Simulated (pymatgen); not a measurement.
# X-ray powder lines of K

K in the cubic space group Im3̄m, with a = 5.225 Å. What is shown is a simulation from the crystal structure: X-rays of 0.7293 Å, from 0° to 55°, kinematic theory, the atoms at rest. Lines under 1 % of the strongest are left out.

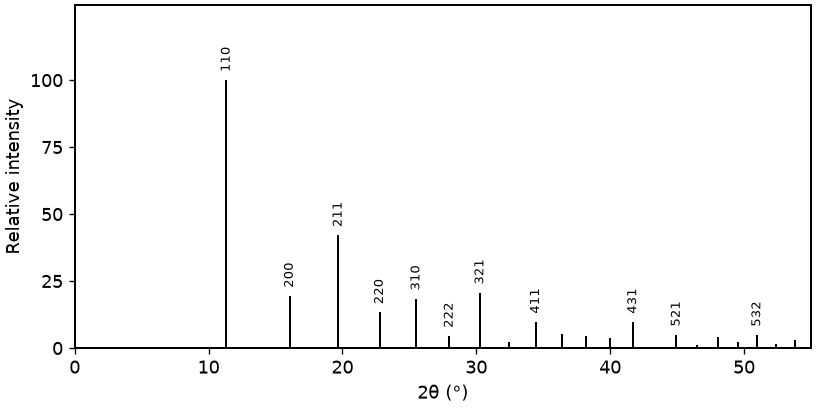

(110) dominates at 2θ = 11.33° (d = 3.695 Å). The next strongest, (211) at 19.69°, reaches 42 % of it. In a cubic cell a = d√(h² + k² + l²); (211) at 19.69° has d = 2.1331 Å and so gives a = 2.1331 × √6 = 5.225 Å. Beyond 33° no line exceeds 10 %; atomic scattering factors for X-rays fall with angle.

The run (pymatgen, X-ray powder pattern, K) took 2.9 s on 1 thread of Arm Neoverse N1, shared host.
